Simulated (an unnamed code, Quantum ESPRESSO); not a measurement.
**TbTe (Fm-3m): what goes wrong in a phonon run**

Wanted: the program's answer to mistakes in the inputs for TbTe (Fm-3m).

Method: DFT PBEsol, scalar-relativistic, plane waves, PseudoDojo norm-conserving, 4f in core pseudopotentials, in Quantum ESPRESSO 7.5.

### Step 1. Set-up

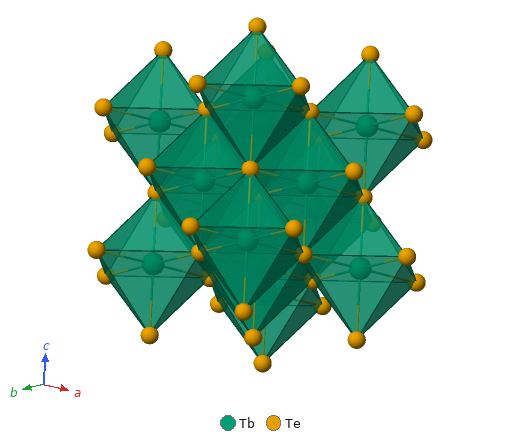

Start, viewed from a free direction; terbium teal, tellurium orange. This picture shows the conventional cell, with its axes. Some periodic images of atoms are drawn too.

Coordinates:

```cif
data_structure
_symmetry_space_group_name_H-M 'Fm-3m'
_symmetry_Int_Tables_number 225
_cell_length_a 6.0796
_cell_length_b 6.0796
_cell_length_c 6.0796
_cell_angle_alpha 90.000
_cell_angle_beta 90.000
_cell_angle_gamma 90.000
_cell_volume 224.71
loop_
_atom_site_label
_atom_site_type_symbol
_atom_site_symmetry_multiplicity
_atom_site_Wyckoff_symbol
_atom_site_fract_x
_atom_site_fract_y
_atom_site_fract_z
_atom_site_occupancy
Tb1 Tb 4 a 0.00000 0.00000 0.00000 1
Te1 Te 4 b 0.00000 0.50000 0.00000 1
```

### Step 2. Self-consistent run for the response

The response is built on this ground state, so it is converged far tighter than an energy would need. Occupations are smeared.

File scf.in:

```
&CONTROL
  calculation = 'scf'
  prefix      = 'x'
  outdir      = './tmp'
  pseudo_dir  = './pseudo'
  tprnfor     = .true.
  tstress     = .true.
/
&SYSTEM
  ibrav       = 2
  celldm(1)   = 11.48876435
  nat         = 2
  ntyp        = 2
  ecutwfc     = 68.0
  input_dft   = 'pbesol'
  occupations = 'smearing'
  smearing    = 'mv'
  degauss     = 0.02
/
&ELECTRONS
  conv_thr         = 1.0d-12
  mixing_beta      = 0.7
  electron_maxstep = 100
/
ATOMIC_SPECIES
 Tb    158.9254  Tb.upf
 Te    127.6000  Te.upf
ATOMIC_POSITIONS crystal
 Tb     0.000000000   0.000000000   0.000000000
 Te     0.500000000   0.500000000   0.500000000
K_POINTS automatic
 10 10 10 0 0 0
```

The run is started by

```sh
> OMP_NUM_THREADS=1 mpirun -n 4 pw.x -nk 4 -in scf.in > scf.out
```

Log:

```text
[banners, grids, parts of the stress and lines that vanish by symmetry left out]
Program PWSCF v.7.5
     IMPORTANT: XC functional enforced from input :
     Exchange-correlation= PBESOL
                           (   1   4  10   8   0   0   0)
[...]
kinetic-energy cutoff     =      68.0000  Ry
     charge density cutoff     =     272.0000  Ry
     scf convergence threshold =      1.0E-12
[...]
Exchange-correlation= PBESOL
                           (   1   4  10   8   0   0   0)
[...]
48 Sym. Ops., with inversion, found
[...]
number of k points=    47  Marzari-Vanderbilt smearing, width (Ry)=  0.0200
[...]
End of self-consistent calculation
[...]
the Fermi energy is    12.8765 ev
!    total energy              =    -294.66301908 Ry
[...]
convergence has been achieved in   8 iterations
[...]
atom    1 type  1   force =     0.00000000    0.00000000    0.00000000
     atom    2 type  2   force =    -0.00000000   -0.00000000    0.00000000
     Total force =     0.000000     Total SCF correction =     0.000000
[...]
total   stress  (Ry/bohr**3)                   (kbar)     P=       -0.96
[...]
XML data file, charge density, pseudopotentials, collected wavefunctions

   JOB DONE.
```

It took 14 s on 4 MPI ranks of Arm Neoverse V2, shared host; 55 s of CPU time.

Numbers from this step:

```yaml
volume_per_atom: 28.09 Å³
pressure: -0.09600 GPa
gap_on_the_k_mesh: 0 eV
```

The cell stands at -0.096 GPa, close enough for phonons.

### Step 3. Linear response at Γ

At q = 0 one unit cell holds all displacements; symmetry groups them into irreducible representations that are solved one by one. With smeared occupations no response to a homogeneous field can be asked.

File ph.in:

```
phonons
&INPUTPH
  prefix       = 'x'
  outdir       = './tmp'
  fildyn       = 'g.dyn'
  tr2_ph       = 1.0d-18
  alpha_mix(1) = 0.4
  nmix_ph      = 8
/
0.000000000 0.000000000 0.000000000
```

The run is started by

```sh
> OMP_NUM_THREADS=1 mpirun -n 4 ph.x -nk 4 -in ph.in > ph.out
```

Log:

```text
[banners, grids, parts of the stress and lines that vanish by symmetry left out]
[banner, memory and clock lines left out]
Program PHONON v.7.5

     ./tmp/x.save/

     IMPORTANT: XC functional enforced from input :
     Exchange-correlation= PBESOL
                           (   1   4  10   8   0   0   0)
     Any further DFT definition will be discarded
     Please, verify this is what you really want

     G-vector sticks info

     Reading collected, re-writing distributed wavefunctions in ./tmp/

     Number and degeneracy of irreps per q-point
       N         xq(1)         xq(2)         xq(3)   N irreps
       1   0.000000000   0.000000000   0.000000000       2
        3   3

     Calculation of q =    0.0000000   0.0000000   0.0000000

Possibly too few bands at point    1   0.00000   0.00000   0.00000

     phonons

     bravais-lattice index     =            2
     lattice parameter (alat)  =      11.4888  a.u.
     unit-cell volume          =     379.1054 (a.u.)^3
     number of atoms/cell      =            2
     number of atomic types    =            2
     kinetic-energy cut-off    =      68.0000  Ry
     charge density cut-off    =     272.0000  Ry
     convergence threshold     =      1.0E-18
     beta                      =       0.4000
     number of iterations used =            8
     Exchange-correlation= PBESOL
                           (   1   4  10   8   0   0   0)

     celldm(1)=   11.48876  celldm(2)=    0.00000  celldm(3)=    0.00000
     celldm(4)=    0.00000  celldm(5)=    0.00000  celldm(6)=    0.00000

     crystal axes: (cart. coord. in units of alat)
               a(1) = ( -0.5000  0.0000  0.5000 )
               a(2) = (  0.0000  0.5000  0.5000 )
               a(3) = ( -0.5000  0.5000  0.0000 )

     reciprocal axes: (cart. coord. in units 2 pi/alat)
               b(1) = ( -1.0000 -1.0000  1.0000 )
               b(2) = (  1.0000  1.0000  1.0000 )
               b(3) = ( -1.0000  1.0000 -1.0000 )

     Atoms inside the unit cell:

     Cartesian axes

     site n.  atom      mass           positions (alat units)
        1  Tb    158.9254   tau(    1) = (    0.00000    0.00000    0.00000  )
        2  Te    127.6000   tau(    2) = (   -0.50000    0.50000    0.50000  )

     Computing dynamical matrix for
                    q = (   0.0000000   0.0000000   0.0000000 )

     49 Sym.Ops. (with q -> -q+G )

     G cutoff =  909.4018  (  28763 G-vectors)     FFT grid: ( 45, 45, 45)

     number of k points=    47  Marzari-Vanderbilt smearing, width (Ry)=  0.0200
                       cart. coord. in units 2pi/alat
        k(    1) = (   0.0000000   0.0000000   0.0000000), wk =   0.0020000
        k(    2) = (  -0.1000000   0.1000000  -0.1000000), wk =   0.0160000
        k(    3) = (  -0.2000000   0.2000000  -0.2000000), wk =   0.0160000
        [... further k-points left out ...]

     PseudoPot. # 1 for Tb read from file:
     ./pseudo/Tb.upf
     Pseudo is Norm-conserving + core correction, Zval = 11.0
     Using radial grid of 1792 points,  7 beta functions with:
                l(1) =   0
                l(2) =   0
                l(3) =   1
                l(4) =   1
                l(5) =   2
                l(6) =   2
                l(7) =   3

     PseudoPot. # 2 for Te read from file:
     ./pseudo/Te.upf
     Pseudo is Norm-conserving + core correction, Zval = 16.0
     Using radial grid of 1294 points,  6 beta functions with:
                l(1) =   0
                l(2) =   0
                l(3) =   1
                l(4) =   1
                l(5) =   2
                l(6) =   2

     Mode symmetry, O_h (m-3m)  point group:

     Atomic displacements:
     There are    2 irreducible representations

     Representation     1      3 modes -  To be done

     Representation     2      3 modes -  To be done

     Alpha used in Ewald sum =   2.6000

     Representation #   1 modes #   1   2   3

     Self-consistent Calculation
      thresh= 1.000E-02 alpha_mix =  0.400 |ddv_scf|^2 =  3.017E-06
      thresh= 1.737E-04 alpha_mix =  0.400 |ddv_scf|^2 =  5.263E-08
      thresh= 2.294E-05 alpha_mix =  0.400 |ddv_scf|^2 =  2.152E-09
      thresh= 4.639E-06 alpha_mix =  0.400 |ddv_scf|^2 =  2.111E-10
      thresh= 1.453E-06 alpha_mix =  0.400 |ddv_scf|^2 =  1.483E-12
      thresh= 1.218E-07 alpha_mix =  0.400 |ddv_scf|^2 =  2.226E-13
      thresh= 4.719E-08 alpha_mix =  0.400 |ddv_scf|^2 =  1.056E-14
      thresh= 1.028E-08 alpha_mix =  0.400 |ddv_scf|^2 =  7.863E-17
      thresh= 8.868E-10 alpha_mix =  0.400 |ddv_scf|^2 =  5.613E-18
      thresh= 2.369E-10 alpha_mix =  0.400 |ddv_scf|^2 =  2.289E-19

     End of self-consistent calculation

     Convergence has been achieved

     Representation #   2 modes #   4   5   6

     Self-consistent Calculation
      thresh= 1.000E-02 alpha_mix =  0.400 |ddv_scf|^2 =  5.003E-07
      thresh= 7.073E-05 alpha_mix =  0.400 |ddv_scf|^2 =  2.691E-08
      thresh= 1.640E-05 alpha_mix =  0.400 |ddv_scf|^2 =  8.184E-10
      thresh= 2.861E-06 alpha_mix =  0.400 |ddv_scf|^2 =  6.134E-11
      thresh= 7.832E-07 alpha_mix =  0.400 |ddv_scf|^2 =  1.002E-12
      thresh= 1.001E-07 alpha_mix =  0.400 |ddv_scf|^2 =  3.521E-14
      thresh= 1.877E-08 alpha_mix =  0.400 |ddv_scf|^2 =  2.004E-15
      thresh= 4.477E-09 alpha_mix =  0.400 |ddv_scf|^2 =  2.897E-17
      thresh= 5.382E-10 alpha_mix =  0.400 |ddv_scf|^2 =  8.488E-19

     End of self-consistent calculation

     Convergence has been achieved

     Number of q in the star =    1
     List of q in the star:
          1   0.000000000   0.000000000   0.000000000

     Diagonalizing the dynamical matrix

     q = (    0.000000000   0.000000000   0.000000000 )

 **************************************************************************
     freq (    1) =      -0.060522 [THz] =      -2.018807 [cm-1]
     freq (    2) =      -0.060522 [THz] =      -2.018807 [cm-1]
     freq (    3) =      -0.060522 [THz] =      -2.018807 [cm-1]
     freq (    4) =       4.670379 [THz] =     155.787076 [cm-1]
     freq (    5) =       4.670379 [THz] =     155.787076 [cm-1]
     freq (    6) =       4.670379 [THz] =     155.787076 [cm-1]
 **************************************************************************

     Mode symmetry, O_h (m-3m)  point group:

     freq (   1-   3) =         -2.0  [cm-1]   --> T_1u G_15  G_4- I
     freq (   4-   6) =        155.8  [cm-1]   --> T_1u G_15  G_4- I
```

Elapsed: 4.2 min, on 4 MPI ranks; 17 min of CPU time.

Numbers from this step:

```
largest acoustic frequency at the zone centre before the sum rule : -2.02 cm⁻¹
highest optical zone-centre mode (no LO-TO term)                  : 155.8 cm⁻¹
lowest optical zone-centre mode                                   : 155.8 cm⁻¹
```

Optical modes; normalised displacements of the dynamical-matrix file. Modes at Γ, with each element's share of the kinetic energy:

| mode | frequency (cm⁻¹) | symmetry | Tb % | Te % |
| --- | --- | --- | --- | --- |
| 1 | 155.8 | T1u | 45 | 55 |
| 2 | 155.8 | T1u | 45 | 55 |
| 3 | 155.8 | T1u | 45 | 55 |

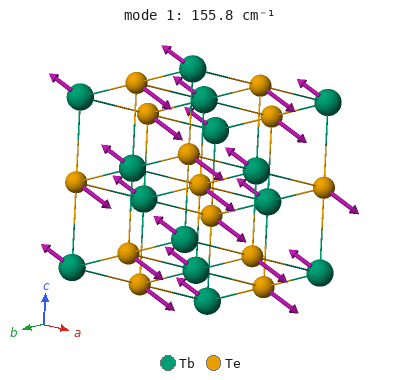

Displacement patterns of mode 1 at Γ; arrows are exaggerated. Some periodic images of atoms are drawn too.

The acoustic modes at Γ come out as far as 2.0 cm⁻¹ from zero, where they should vanish, a small numerical error.

### Step 4. Ground state: fixed occupations on a metal

A fault is put into the input on purpose.

scf.in, as its differences from that of step 2:

```diff
@@ -15,10 +15,9 @@
   input_dft   = 'pbesol'
-  occupations = 'smearing'
-  smearing    = 'mv'
-  degauss     = 0.02
+  occupations = 'fixed'
+  nbnd        = 16
 /
 &ELECTRONS
-  conv_thr         = 1.0d-12
+  conv_thr         = 1.0d-10
   mixing_beta      = 0.7
-  electron_maxstep = 100
+  electron_maxstep = 60
 /
```

The run is started by

```sh
> OMP_NUM_THREADS=1 mpirun -n 4 pw.x -nk 4 -in scf.in > scf.out
```

Log:

```text
[banners, grids, parts of the stress and lines that vanish by symmetry left out]
[banner, memory and clock lines left out]
Program PWSCF v.7.5

[...]
Exchange-correlation= PBESOL
                           (   1   4  10   8   0   0   0)
[...]
kinetic-energy cutoff     =      68.0000  Ry
     charge density cutoff     =     272.0000  Ry
     scf convergence threshold =      1.0E-10
[...]
Exchange-correlation= PBESOL
                           (   1   4  10   8   0   0   0)
[...]
48 Sym. Ops., with inversion, found
[...]
number of k points=    47
[...]
Error in routine electrons (1):
[...]
[abort message of the MPI launcher left out]
[abort message of the MPI launcher left out]

```

Wall time 3.6 s (4 MPI ranks).

The run ended with an error: “Error in routine electrons (1): charge is wrong: smearing is needed”.

The fault: fixed occupations on a metal.

Bands cross the Fermi level, so a fixed count at every k-point fills the wrong states; smearing or tetrahedra are needed.

### Step 5. Ground state: Gamma-only wave functions

scf.in, as its differences from that of step 4:

```diff
@@ -15,4 +15,5 @@
   input_dft   = 'pbesol'
-  occupations = 'fixed'
-  nbnd        = 16
+  occupations = 'smearing'
+  smearing    = 'mv'
+  degauss     = 0.02
 /
@@ -29,3 +30,2 @@
  Te     0.500000000   0.500000000   0.500000000
-K_POINTS automatic
- 10 10 10 0 0 0
+K_POINTS gamma
```

The run is started by

```sh
> OMP_NUM_THREADS=1 mpirun -n 4 pw.x -nk 1 -in scf.in > scf.out
```

Log:

```text
[banners, grids, parts of the stress and lines that vanish by symmetry left out]
[banner, memory and clock lines left out]
Program PWSCF v.7.5

[...]
Exchange-correlation= PBESOL
                           (   1   4  10   8   0   0   0)
[...]
kinetic-energy cutoff     =      68.0000  Ry
     charge density cutoff     =     272.0000  Ry
     scf convergence threshold =      1.0E-10
[...]
Exchange-correlation= PBESOL
                           (   1   4  10   8   0   0   0)
[...]
48 Sym. Ops., with inversion, found
[...]
number of k points=     1  Marzari-Vanderbilt smearing, width (Ry)=  0.0200
[...]
End of self-consistent calculation
[...]
the Fermi energy is    12.2223 ev
!    total energy              =    -293.64966694 Ry
[...]
convergence has been achieved in  27 iterations
[...]
atom    1 type  1   force =     0.00000000    0.00000000   -0.00000000
     atom    2 type  2   force =     0.00000000    0.00000000    0.00000000
     Total force =     0.000000     Total SCF correction =     0.000023
[...]
total   stress  (Ry/bohr**3)                   (kbar)     P=      446.15
[...]
XML data file, charge density, pseudopotentials, collected wavefunctions
```

Elapsed: 1.3 s, on 4 MPI ranks; 4.9 s of CPU time.

The program raised no error, yet the settings are not those of a careful run.

The fault: Gamma-only wave functions; the pressure is 44.61 GPa against -0.09600 GPa in the sound run.

ph.x needs complex wavefunctions on a k mesh.

### Step 6. Linear response at Γ: Gamma-only wave functions

The response is run on the faulty ground state of the step before.

It starts from a fresh copy of the ground state of step 5.

File ph.in:

```
phonons
&INPUTPH
  prefix       = 'x'
  outdir       = './tmp'
  fildyn       = 'b.dyn'
  tr2_ph       = 1.0d-18
  alpha_mix(1) = 0.4
  nmix_ph      = 8
  niter_ph     = 50
/
0.000000000 0.000000000 0.000000000
```

The run is started by

```sh
> OMP_NUM_THREADS=1 mpirun -n 4 ph.x -nk 1 -in ph.in > ph.out
```

Log:

```text
[banner, memory and clock lines left out]
Program PHONON v.7.5

     ./tmp/x.save/

     IMPORTANT: XC functional enforced from input :
     Exchange-correlation= PBESOL
                           (   1   4  10   8   0   0   0)
     Any further DFT definition will be discarded
     Please, verify this is what you really want

     Reading collected, re-writing distributed wavefunctions in ./tmp/

 %%%%%%%%%%%%%%%%%%%%%%%%%%%%%%%%%%%%%%%%%%%%%%%%%%%%%%%%%%%%%%%%%%%%%%%%%%%%%%
     Error in routine phq_readin (1):
     cannot start from pw.x data file using Gamma-point tricks
 %%%%%%%%%%%%%%%%%%%%%%%%%%%%%%%%%%%%%%%%%%%%%%%%%%%%%%%%%%%%%%%%%%%%%%%%%%%%%%

     stopping ...
[abort message of the MPI launcher left out]
[abort message of the MPI launcher left out]

```

Elapsed: 0.63 s, on 4 MPI ranks.

The program refused the input: “Error in routine phq_readin (1): cannot start from pw.x data file using Gamma-point tricks”.

The fault: Gamma-only wave functions.

ph.x needs complex wavefunctions on a k mesh.

### Step 7. Results

```yaml
fixed_occupations_on_a_metal_pw_x: stopped with an error: Error in routine electrons (1): charge is wrong: smearing is needed
gamma_only_wave_functions_pw_x: ran to the end; the pressure is 44.61 GPa against -0.09600 GPa in the sound run
gamma_only_wave_functions_ph_x: refused: Error in routine phq_readin (1): cannot start from pw.x data file using Gamma-point tricks
```

**Reading.** An error message ends the chain for fixed occupations on a metal and Gamma-only wave functions.

[Host names and launcher messages were left out of these logs when they were recorded.]

[Logs are printed without paths, hosts, clocks, repeated set-up lines and the standing remarks that a program may print on its own settings, such as how far it seeks lower states.]

[Hosts, paths, dates, database ids (printed as entryN), source tags and the programs' standing remarks are cut or masked in the printed files.]
